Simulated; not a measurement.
# Charge state +1 of V_O in SiO2 (P3_221)

Wanted: the geometry of V_O at charge +1 in SiO2 (P3_221), and the states that it brings. We take a cell of 72 host atoms with 1 O taken out.

Program: an electronic-structure code. Level of theory: plane-wave PAW DFT, PBEsol; relaxation and single points of a defect supercell at fixed charge in a uniform background. Results are calculated unless marked as measured.

### 1. The starting structure

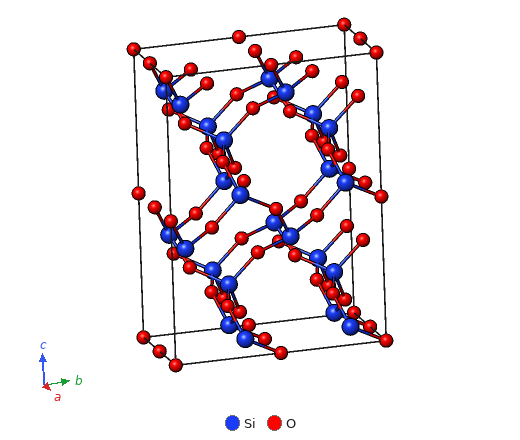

The cell as given, slightly off an axis (silicon blue, oxygen red). Bonds to atoms that aren't drawn are left out. Some periodic images of atoms are drawn too.

The cell holds 71 atoms: 24 Si and 47 O. Its edges and angles: a = 9.896 Å, b = 9.896 Å, c = 10.882 Å, α = 90.0°, β = 90.0°, γ = 120.0°. It derives from SiO2 (space group P3_221). Nearest the centre at fractional (0.294, 0.427, 0.441): Si10 at 1.62 Å, Si20 at 1.62 Å, O16 at 2.63 Å, O24 at 2.64 Å, O6 at 2.64 Å, O26 at 2.65 Å, O4 at 2.67 Å, O14 at 2.67 Å. The cell carries charge +1.

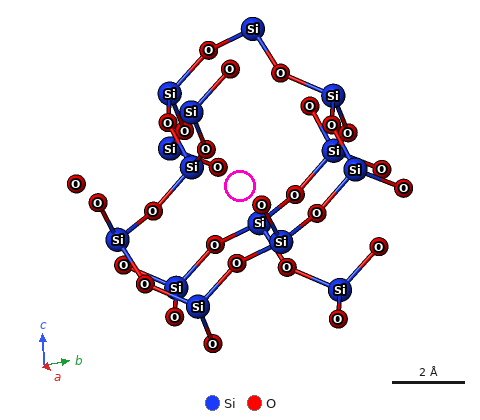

The atoms within 5 Å of the centre. A ring marks the centre wherever it is empty. Bonds to atoms that aren't drawn are left out.

Structure file:

```xyz
71
Lattice="9.8965 0.0000 0.0000 -4.9482 8.5706 0.0000 0.0000 0.0000 10.8825" Properties=species:S:1:pos:R:3 pbc="T T T"
Si   -1.1635    2.0152    1.8137
Si    1.3106    2.2701    0.0000
Si    2.3270    0.0000    3.6275
O    -1.0939    3.1405    2.9817
O     0.3013    1.7677    1.1679
O     1.3802    1.1448    4.2733
O     2.7754    2.5176    0.6458
O     3.2668    0.6229    2.4595
Si   -1.1635    2.0152    7.2550
Si    1.3106    2.2701    5.4412
Si    2.3270    0.0000    9.0687
O    -1.0939    3.1405    8.4229
O     0.7926    3.6624   10.2367
O     0.3013    1.7677    6.6092
O     1.3802    1.1448    9.7145
O     2.7754    2.5176    6.0870
O     3.2668    0.6229    7.9008
Si   -3.6376    6.3005    1.8137
Si   -1.1635    6.5554    0.0000
Si   -0.1471    4.2853    3.6275
O    -3.5680    7.4258    2.9817
O    -1.6815    7.9477    4.7954
O    -2.1728    6.0530    1.1679
O    -1.0939    5.4301    4.2733
O     0.3013    6.8029    0.6458
O     0.7926    4.9082    2.4595
Si   -3.6376    6.3005    7.2550
Si   -1.1635    6.5554    5.4412
Si   -0.1471    4.2853    9.0687
O    -3.5680    7.4258    8.4229
O    -1.6815    7.9477   10.2367
O    -2.1728    6.0530    6.6092
O    -1.0939    5.4301    9.7145
O     0.3013    6.8029    6.0870
O     0.7926    4.9082    7.9008
Si    3.7848    2.0152    1.8137
Si    6.2589    2.2701    0.0000
Si    7.2752    0.0000    3.6275
O     3.8543    3.1405    2.9817
O     5.7409    3.6624    4.7954
O     5.2495    1.7677    1.1679
O     6.3284    1.1448    4.2733
O     7.7236    2.5176    0.6458
O     8.2150    0.6229    2.4595
Si    3.7848    2.0152    7.2550
Si    6.2589    2.2701    5.4412
Si    7.2752    0.0000    9.0687
O     3.8543    3.1405    8.4229
O     5.7409    3.6624   10.2367
O     5.2495    1.7677    6.6092
O     6.3284    1.1448    9.7145
O     7.7236    2.5176    6.0870
O     8.2150    0.6229    7.9008
Si    1.3106    6.3005    1.8137
Si    3.7848    6.5554    0.0000
Si    4.8011    4.2853    3.6275
O     1.3802    7.4258    2.9817
O     3.2668    7.9477    4.7954
O     2.7754    6.0530    1.1679
O     3.8543    5.4301    4.2733
O     5.2495    6.8029    0.6458
O     5.7409    4.9082    2.4595
Si    1.3106    6.3005    7.2550
Si    3.7848    6.5554    5.4412
Si    4.8011    4.2853    9.0687
O     1.3802    7.4258    8.4229
O     3.2668    7.9477   10.2367
O     2.7754    6.0530    6.6092
O     3.8543    5.4301    9.7145
O     5.2495    6.8029    6.0870
O     5.7409    4.9082    7.9008
```

The host's dielectric constants go in as inputs: (2.49, 2.49, 2.52) for the electrons alone, (4.63, 4.63, 4.85) with the ions, computed on the host (DFPT, PBEsol).

The cell's shortest repeat is 9.9 Å.

The total moment is held at 1 μB.

### 2. Relaxing the atoms, PBEsol

Each atom starts 0.05 Å or so off its site in a random direction. Forces are taken at one point at (¼, ¼, ¼). The cell holds 1 electron fewer than the neutral one, with a uniform background that keeps it neutral on the whole. The electron count is odd, so at least one spin is unpaired; this run locks the moment at 1 μB.

qp1_M1.relax/input.yaml reads:

```yaml
crystal:
  lattice:
    - [4.94823701, 0.0, 0.0]
    - [-2.4741185, 4.28529895, 0.0]
    - [0.0, 0.0, 5.44124108]
  atoms:
    - { symbol: Si, position: [0.0, 0.47026278, 0.33333333] }
    - { symbol: Si, position: [0.52973722, 0.52973722, 0.0] }
    - { symbol: Si, position: [0.47026278, 0.0, 0.66666667] }
    - { symbol: O, position: [0.14535761, 0.73286517, 0.54798097] }
    - { symbol: O, position: [0.58750755, 0.85464239, 0.8813143] }
    - { symbol: O, position: [0.26713483, 0.41249245, 0.21464764] }
    - { symbol: O, position: [0.41249245, 0.26713483, 0.78535236] }
    - { symbol: O, position: [0.85464239, 0.58750755, 0.1186857] }
    - { symbol: O, position: [0.73286517, 0.14535761, 0.45201903] }
  supercell: [2, 2, 2]
  defects: [{ vacancy: 4 }]
total_charge: 1
basis:
  ecutwfc: 420
  xc_grid: 2
hamiltonian:
  xc: pbesol
  pseudopotentials: { kind: paw, paw: { folder: soft_1 }, xc_functional: pbe }
kpoints:
  mp_grid: { grid: [1, 1, 1], shift: [0.25, 0.25, 0.25] }
magnetization:
  spin_polarized: true
  initial_magnetization: 1
  spin_locking: { lock_magnetization: hard }
scf:
  occupations: { method: fixed }
  max_iter: 100
output:
  forces: true
  charged_corrections: { epsilon: [2.49, 2.49, 2.52], static_epsilon: [4.63, 4.63, 4.85] }
relax:
  f_tol: 0.02
  max_steps: 80
  random_displacement: { amplitude: 0.05, seed: 6570 }
checkpoint:
  write: "../qp1_M1.relax.run"
  compress: false
  write_wavefunctions: true
  write_every: 100000
```

Launch:

```console
$ dft run input.yaml --threads 4 --pin off --max-ram 7536MiB --backend cpu --events-out ev --progress --plain --runs-dir out
```

Numbers of over 12 decimals in the logs are rounded to 6 here.

The log of the run:

```text
[... repeated set-up lines and file paths are left out, and long positions are rounded to six places ...]
Engine: dft, aarch64-unknown-linux-gnu
Pseudopotentials: kind: paw
Pseudopotential: Si, paw, valence charge 4, recommended cutoff 420 eV (normal), soft_1/Si.paw
Pseudopotential: O, paw, valence charge 6, recommended cutoff 420 eV (normal), soft_1/O.paw
Functional definition: PBEsol
  exchange = pbesol_x
  correlation = pbesol_c
Crystal: 71 atoms, lattice volume = 923.038 Å³
Basis set: ecut = 420 eV, 18049 PW (Γ), exchange–correlation on 144×144×150 points (8 copies of the dense FFT grid, shifted against one another)
Bands: 260, of which v1, the nominal top of the filled ones, is band 189 counted from 1 (188 counted from 0)
Symmetry: 1 space group operations
k-points: 1
Non-local potential: Si, projectors of the file, l = 0: 2, l = 1: 2, l = 2: 1
Non-local potential: O, projectors of the file, l = 0: 2, l = 1: 2, l = 2: 1
PAW form: soft (Blöchl's): semilocal exchange-correlation on the pseudo side does not see the compensation charge
PAW frozen core: Si, regenerated for the run's functional, and the local potential with it (the file was generated under x = pbe(κ = 0.804, μ = 0.219515), c = pbe(β = 0.066725))
PAW frozen core: O, regenerated for the run's functional, and the local potential with it (the file was generated under x = pbe(κ = 0.804, μ = 0.219515), c = pbe(β = 0.066725))
PAW one-centre angular grid: Si, 110 points (default); XC on 64 Gauss nodes
PAW one-centre angular grid: O, 110 points (default); XC on 64 Gauss nodes
Initial density: superposition of atomic densities (chi_scale 0.1, normalization cell, long waves kept (reshape's long-wave potential 0.19 eV rms))
Starting moments: Σ|m| = 1 μB on 71 of 71 sites
Initial wavefunctions: pseudopotential atomic-orbital guess
Functional: x = pbesol(κ = 0.804, μ = 0.123457), c = pbesol(β = 0.046)
SCF iter   1: F=—  HF=-41392.825689 eV  |F-HF|=—  |Δ(HF+E_count)|=         —  Δρ=6.39e-2 (↑6.27e-2 ↓6.39e-2)  dr2=1.36e2  dr2_m=1.25e-1  M=1.000 μB ∫|m|=1.043 μB  β_m=0.30  ethr=3.10e-3  ⟨swp⟩=5.0  Hψ=1710  notcnv=0  defer=138
preconditioner: auto → Resta (q_TF=auto, 2.350 Å⁻¹)  ε∞=2.8  [insulator: Δε(μ)=2.947 eV  Ē_g=17.723 eV  n_scr=212 (ndim 8)  ℏωp=23.7 eV  f_vac=0.006  ε∞_Penn≈2.8]
spin=Collinear: Resta preconditioning applied to the charge; magnetization (m = ρ↑ − ρ↓) channel mixes plain (no charge-response kernel on spin).
SCF iter   2: F=—  HF=-41361.493360 eV  |F-HF|=—  |Δ(HF+E_count)|=    3.13e1  Δρ=2.91e-2 (↑2.84e-2 ↓2.91e-2)  dr2=2.90e1  dr2_m=6.17e-2  M=1.000 μB ∫|m|=1.032 μB  β_m=0.41  ethr=3.10e-3  ⟨swp⟩=3.5  Hψ=935  notcnv=0  defer=137
SCF iter   3: F=—  HF=-41354.903875 eV  |F-HF|=—  |Δ(HF+E_count)|=    6.59e0  Δρ=1.26e-2 (↑1.25e-2 ↓1.26e-2)  dr2=2.84e0  dr2_m=1.12e-2  M=1.000 μB ∫|m|=1.040 μB  β_m=0.67  ethr=3.10e-3  ⟨swp⟩=3.0  Hψ=830  notcnv=0  defer=138
SCF iter   4: F=—  HF=-41354.761792 eV  |F-HF|=—  |Δ(HF+E_count)|=   1.42e-1  Δρ=1.53e-3 (↑1.48e-3 ↓1.53e-3)  dr2=9.20e-2  dr2_m=1.91e-4  M=1.000 μB ∫|m|=1.041 μB  β_m=0.67  ethr=7.54e-4  ⟨swp⟩=3.5  Hψ=920  notcnv=0  defer=139
SCF iter   5: F=—  HF=-41354.789584 eV  |F-HF|=—  |Δ(HF+E_count)|=   2.78e-2  Δρ=7.18e-4 (↑6.74e-4 ↓7.18e-4)  dr2=1.63e-2  dr2_m=3.84e-5  M=1.000 μB ∫|m|=1.041 μB  β_m=0.73  ethr=2.44e-5  ⟨swp⟩=3.5  Hψ=765  notcnv=0  defer=139
SCF iter   6: F=—  HF=-41354.804956 eV  |F-HF|=—  |Δ(HF+E_count)|=   1.54e-2  Δρ=3.59e-4 (↑3.41e-4 ↓3.59e-4)  dr2=3.61e-3  dr2_m=9.73e-6  M=1.000 μB ∫|m|=1.041 μB  β_m=0.74  ethr=4.32e-6  ⟨swp⟩=3.5  Hψ=774  notcnv=0  defer=139
SCF iter   7: F=—  HF=-41354.806576 eV  |F-HF|=—  |Δ(HF+E_count)|=   1.62e-3  Δρ=9.38e-5 (↑9.15e-5 ↓9.38e-5)  dr2=2.55e-4  dr2_m=5.94e-7  M=1.000 μB ∫|m|=1.042 μB  β_m=0.73  ethr=9.58e-7  ⟨swp⟩=2.5  Hψ=886  notcnv=0  defer=139
SCF iter   8: F=—  HF=-41354.806826 eV  |F-HF|=—  |Δ(HF+E_count)|=   2.50e-4  Δρ=4.91e-5 (↑4.67e-5 ↓4.91e-5)  dr2=6.47e-5  dr2_m=1.53e-7  M=1.000 μB ∫|m|=1.042 μB  β_m=0.68  ethr=6.76e-8  ⟨swp⟩=2.0  Hψ=767  notcnv=0  defer=139
SCF iter   9: F=-41354.806872 eV  HF=-41354.806863 eV  |F-HF|=9.87e-6  |Δ(HF+E_count)|=   3.66e-5  Δρ=1.08e-5 (↑1.04e-5 ↓1.08e-5)  dr2=3.83e-6  dr2_m=1.77e-8  M=1.000 μB ∫|m|=1.042 μB  ethr=2.65e-9  ⟨swp⟩=3.0  Hψ=1680  notcnv=0
SCF 1 converged in 9 iterations: F = -41354.806872 eV  dr2 = 3.83e-6
  greatest PAW one-centre occupation: 0.864 electrons in one spin orbital (limit 2), on the O atom at site 25 (counted from 0), in its partial waves of l = 0
relax step   1: F+E_penalty+E_count = -41354.80687241 eV  Δ(F+E_penalty+E_count) = +0.000e0 eV  max|allowed force component| = 4.045e0 eV/Å  Δτ_max = 0.0000 Å  (9 SCF iters, dr2 threshold 1.00e-5 eV, accepted)
[... the SCF cycles and remarks between the steps are left out from here to the last step ...]
relax step   2: F+E_penalty+E_count = -41356.81041445 eV  Δ(F+E_penalty+E_count) = -2.004e0 eV  max|allowed force component| = 2.605e0 eV/Å  Δτ_max = 0.0500 Å  (6 SCF iters, dr2 threshold 1.00e-4 eV, accepted)
relax step   3: F+E_penalty+E_count = -41358.33346583 eV  Δ(F+E_penalty+E_count) = -1.523e0 eV  max|allowed force component| = 3.895e-1 eV/Å  Δτ_max = 0.2000 Å  (7 SCF iters, dr2 threshold 1.00e-4 eV, accepted)
relax step   4: F+E_penalty+E_count = -41358.36948691 eV  Δ(F+E_penalty+E_count) = -3.602e-2 eV  max|allowed force component| = 7.886e-2 eV/Å  Δτ_max = 0.0726 Å  (7 SCF iters, dr2 threshold 9.48e-6 eV, accepted)
relax step   5: F+E_penalty+E_count = -41358.37884937 eV  Δ(F+E_penalty+E_count) = -9.362e-3 eV  max|allowed force component| = 1.388e-1 eV/Å  Δτ_max = 0.0737 Å  (8 SCF iters, accepted)
relax step   6: F+E_penalty+E_count = -41358.38307128 eV  Δ(F+E_penalty+E_count) = -4.222e-3 eV  max|allowed force component| = 1.235e-1 eV/Å  Δτ_max = 0.0716 Å  (8 SCF iters, dr2 threshold 1.20e-6 eV, accepted)
relax step   7: F+E_penalty+E_count = -41358.38669567 eV  Δ(F+E_penalty+E_count) = -3.624e-3 eV  max|allowed force component| = 2.371e-2 eV/Å  Δτ_max = 0.0168 Å  (5 SCF iters, dr2 threshold 1.21e-5 eV, accepted)
SCF iter   1: F=—  HF=-41358.388573 eV  |F-HF|=—  |Δ(HF+E_count)|=         —  Δρ=2.04e-4 (↑1.98e-4 ↓2.04e-4)  dr2=1.08e-3  dr2_m=6.94e-6  M=1.000 μB ∫|m|=1.035 μB  β_m=0.30  ethr=3.21e-6  ⟨swp⟩=5.0  Hψ=1036  notcnv=0  defer=139
SCF iter   2: F=—  HF=-41358.388355 eV  |F-HF|=—  |Δ(HF+E_count)|=   2.17e-4  Δρ=1.45e-4 (↑1.42e-4 ↓1.45e-4)  dr2=5.69e-4  dr2_m=3.71e-6  M=1.000 μB ∫|m|=1.035 μB  β_m=0.65  ethr=2.85e-7  ⟨swp⟩=3.0  Hψ=817  notcnv=0  defer=139
SCF iter   3: F=—  HF=-41358.388162 eV  |F-HF|=—  |Δ(HF+E_count)|=   1.93e-4  Δρ=4.51e-5 (↑4.37e-5 ↓4.51e-5)  dr2=4.66e-5  dr2_m=8.04e-8  M=1.000 μB ∫|m|=1.035 μB  β_m=0.56  ethr=1.51e-7  ⟨swp⟩=2.0  Hψ=769  notcnv=0  defer=138
SCF iter   4: F=—  HF=-41358.387183 eV  |F-HF|=—  |Δ(HF+E_count)|=   9.79e-4  Δρ=1.64e-5 (↑1.61e-5 ↓1.64e-5)  dr2=4.67e-6  dr2_m=3.25e-8  M=1.000 μB ∫|m|=1.035 μB  β_m=0.78  ethr=1.24e-8  ⟨swp⟩=2.0  Hψ=729  notcnv=0  defer=128
SCF iter   5: F=—  HF=-41358.387184 eV  |F-HF|=—  |Δ(HF+E_count)|=   6.68e-7  Δρ=6.01e-6 (↑6.01e-6 ↓5.87e-6)  dr2=1.10e-6  dr2_m=2.22e-9  M=1.000 μB ∫|m|=1.035 μB  β_m=0.75  ethr=1.24e-9  ⟨swp⟩=2.0  Hψ=769  notcnv=0  defer=128
SCF iter   6: F=—  HF=-41358.387184 eV  |F-HF|=—  |Δ(HF+E_count)|=   2.68e-7  Δρ=1.82e-6 (↑1.82e-6 ↓1.82e-6)  dr2=1.05e-7  dr2_m=3.91e-10  M=1.000 μB ∫|m|=1.035 μB  β_m=0.80  ethr=2.91e-10  ⟨swp⟩=2.0  Hψ=726  notcnv=0  defer=128
SCF iter   7: F=-41358.387184 eV  HF=-41358.387184 eV  |F-HF|=5.09e-10  |Δ(HF+E_count)|=   1.40e-9  Δρ=7.18e-7 (↑7.18e-7 ↓7.17e-7)  dr2=1.46e-8  dr2_m=6.70e-11  M=1.000 μB ∫|m|=1.035 μB  ethr=2.65e-11  ⟨swp⟩=4.0  Hψ=1526  notcnv=0
SCF 8 converged in 7 iterations: F = -41358.387184 eV  dr2 = 1.46e-8
relax step   8: F+E_penalty+E_count = -41358.38718359 eV  Δ(F+E_penalty+E_count) = -4.879e-4 eV  max|allowed force component| = 1.639e-2 eV/Å  Δτ_max = 0.0074 Å  (7 SCF iters, accepted)
NSCF: frozen V_eff on 1 k-points
the band table was solved once a step of the walk had ended and its energy, with any forces and stress, was formed, with the checks that follow a solve (2814 applications of the Hamiltonian). They found nothing against the state; [...]
SCF converged after 7 iterations
Stability checked in part: among states of this total moment the steps that led to this state did not find it unstable. No probe was made; neither looks for a lower state of another moment (fixed_total_moment; see scf.lower_state_search)
Magnetization: 1.0000 μB (189.0000 up, 188.0000 down)
Absolute magnetization: 1.0380 μB (∫|ρ↑−ρ↓|, with the PAW one-centre terms)
Spin contamination: 0.0018 ħ² per cell (⟨S²⟩ above its minimum at these occupations)
Per-site moments (μB) at R_I (Å): [(0.000566834, 0.664670), (-3.6578806677263647e-6, 0.667385), (0.00138503, 0.664353), [... 68 left out ...]
Free energy (F): -41358.387184 eV
Harris-Foulkes:  -41358.387184 eV  (|F-HF|=5.09e-10)
Internal energy: -41358.387184 eV  (E = F + TS)
E sigma→0 (E₀):  -41358.387184 eV
Fermi energy:    2.816384 (↑ 2.816384, ↓ 2.185435) eV
--- Per-component energies (eV) ---
  E_band       = -1731.867401
  E_kinetic    = 9100.512336
  E_local      = -23346.125827  (includes V_loc(G=0)·N_el)
  E_nonlocal   = 3003.925007
  E_hartree    = 8537.522310
  E_xc         = -4676.301768
  E_vxc        = -5426.032286  (∫ρ·V_xc dr)
  E_paw        = -19375.144317  (= ΣΔE_a)
  E_vpaw       = -2139.235747  (= ΣTr[D̂ρ^β])
  E_aug_tail   = 0.039172  (compensation charges beyond the density's cutoff)
  E_ewald      = -14605.230086
  E_core_change = 2.415989  (= ΣΔE_core)
  E_smearing   = -0.000000  (= −TS)
  E_closure    = -0.000000  (closes the sum)
  E_deformation_potential = 11.560654  (in the stress; not in F)
  Σ components = -41358.387184   (vs F -41358.387184, Δ=0.00e0)
--- Forces (eV/Å), atoms counted from 1 ---
  atom   1  Si    -0.00493856    -0.00577760    -0.00674201
  atom   2  Si     0.00242424     0.00523145    -0.00038205
  [... 1 atom left out ...]
  atom   4  O     -0.00037618    -0.00888008    -0.00300212
  [... 1 atom left out ...]
  atom   6  O      0.01286742    -0.00550269    -0.00618217
  [... 3 atoms left out ...]
  atom  10  Si     0.00465543     0.01237653    -0.00894042
  [... 3 atoms left out ...]
  atom  14  O     -0.01639349    -0.01007073     0.00684243
  [... 1 atom left out ...]
  atom  16  O      0.00445543     0.00215222     0.00345091
  [... 3 atoms left out ...]
  atom  20  Si     0.00868739    -0.00537361     0.01043980
  [... 3 atoms left out ...]
  atom  24  O     -0.00639817     0.00715600    -0.00064506
  [... 1 atom left out ...]
  atom  26  O      0.00358378     0.01003902    -0.00208480
  [... 8 atoms left out ...]
  atom  35  O      0.00298556     0.00245997     0.00381050
  [... 16 atoms left out ...]
  atom  52  O     -0.00652507     0.00228889    -0.00316940
  [... 19 atoms left out ...]
  max |Σ_I F_I| component: 1.90e-5 eV/Å
--- Charged-cell corrections in eV (Makov–Payne, q = +1.000 e, ε = [4.630, 4.630, 4.850]) ---
  F (periodic)     = -41358.387184  (uncorrected; the corrections below are reported, never added to it)
  E_corr1          = +0.446651  (monopole, q²α_M/2ε̄L, of the cell on which ε is isotropic)
  F Makov-Payne    = -41357.940532  (F + E_corr1; no measured alignment; for a localised charge, not one spread in a band: unchecked)
  no potential alignment in this run, which stands beside a crystal: run the host's input off dft write-host-input, and read the two finished runs by dft place-levels (neither reads a slab, a wire or a sheet, whose cell leaves a vacuum)
--- Band table (eV) ---
  k-point 0 ↑: bands = ["-17.0134", "-16.9328", "-16.7788", "-16.7012", [... 252 left out ...] "13.7736", "13.7976", "13.8892", "13.9281"]
  k-point 0 ↓: bands = ["-16.9677", "-16.8870", "-16.7625", "-16.6871", [... 252 left out ...] "13.7864", "13.8149", "13.9126", "13.9460"]
--- Relaxed structure (8 steps of the walk, 8 accepted, 0 SCFs on fresh bases) ---
  F+E_penalty+E_count = -41358.38718359 eV   max|allowed force component| = 1.639e-2 eV/Å
  atoms:
    - { symbol: Si, position: [-0.002561, 0.227984, 0.165892] }
    - { symbol: Si, position: [0.263812, 0.263431, -0.001484] }
    [... 1 atom left out ...]
    - { symbol: O, position: [0.074225, 0.352238, 0.282020] }
    [... 1 atom left out ...]
    - { symbol: O, position: [0.210241, 0.126725, 0.392638] }
    [... 3 atoms left out ...]
    - { symbol: Si, position: [0.261871, 0.257344, 0.496362] }
    [... 3 atoms left out ...]
    - { symbol: O, position: [0.128421, 0.223505, 0.593137] }
    [... 1 atom left out ...]
    - { symbol: O, position: [0.425996, 0.308280, 0.560553] }
    [... 3 atoms left out ...]
    - { symbol: Si, position: [0.237157, 0.489646, 0.331619] }
    [... 3 atoms left out ...]
    - { symbol: O, position: [0.217317, 0.607410, 0.418524] }
    [... 1 atom left out ...]
    - { symbol: O, position: [0.372806, 0.565490, 0.231027] }
    [... 8 atoms left out ...]
    - { symbol: O, position: [0.369130, 0.575003, 0.725830] }
    [... 16 atoms left out ...]
    - { symbol: O, position: [0.917070, 0.300446, 0.563632] }
    [... 19 atoms left out ...]
```

It took 3.1 min on 4 threads of Arm Neoverse V1, shared host; peak memory 2.6 GiB; 12 min of CPU time.

Relaxation path:

```tsv
step	energy less that of the first step (eV)	largest force component (eV/Å)
1	0.0000	4.0454
2	-2.0035	2.6047
3	-3.5266	0.3895
4	-3.5626	0.0789
5	-3.5720	0.1388
6	-3.5762	0.1235
7	-3.5798	0.0237
8	-3.5803	0.0164
```

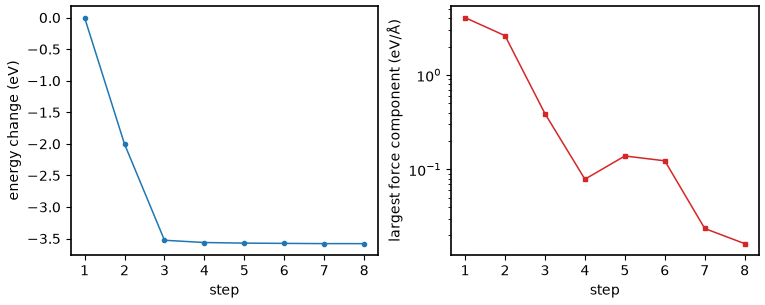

Energy and largest force along the relaxation.

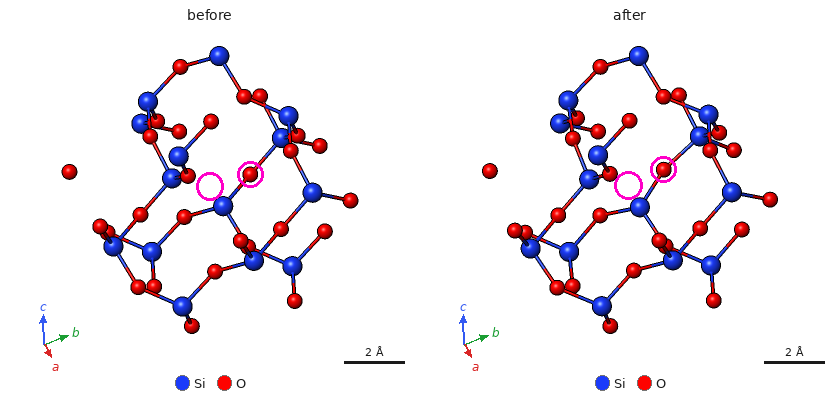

Before and after: the atoms that start within 5 Å of the centre. O24, which moves most, is ringed if it is among them. A ring with no atom in it marks the empty centre. Bonds to atoms that aren't drawn are left out.

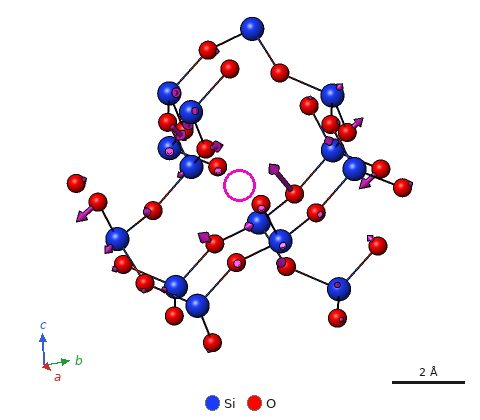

Displacements in the relaxation from the typed sites near the centre, exaggerated; the longest in the cell stands for 0.43 Å. A ring marks the centre wherever it is empty. Bonds to atoms that aren't drawn are left out.

The atoms that moved most (Å, from the sites as typed, ahead of the random displacement):

```tsv
atom	dx	dy	dz	length
O24	0.238	-0.224	0.280	0.430
O14	-0.137	0.148	-0.156	0.255
O22	0.053	-0.166	-0.129	0.217
O4	0.085	-0.121	0.086	0.171
O52	-0.135	0.058	0.045	0.154
O16	-0.086	0.125	0.011	0.152
O50	-0.123	-0.024	-0.084	0.151
O17	-0.117	0.025	-0.065	0.136
```

The largest force component ends at 0.0164 eV/Å, within the tolerance of 0.02 eV/Å. The energy fell by 3.58 eV, counted from the randomly displaced start.

The atoms nearest to the centre after the run:

```tsv
atom	distance (Å)
Si20	1.565
Si10	1.663
O24	2.270
O14	2.490
O16	2.519
O26	2.572
O4	2.576
O6	2.711
```

[end of part 1 of 2]

[Logs are printed without paths, hosts, clocks, repeated set-up lines and the standing remarks that a program may print on its own settings, such as how far it seeks lower states.]

[Hosts, paths, dates, database ids (printed as entryN), source tags and the programs' standing remarks are cut or masked in the printed files.]

[A defect's name tells the site on which it was built; relaxed atoms can leave that site.]

[For some hosts the program warned that the k-mesh of the response run may be too coarse for force constants and the static dielectric constant; such warnings are not shown here.]
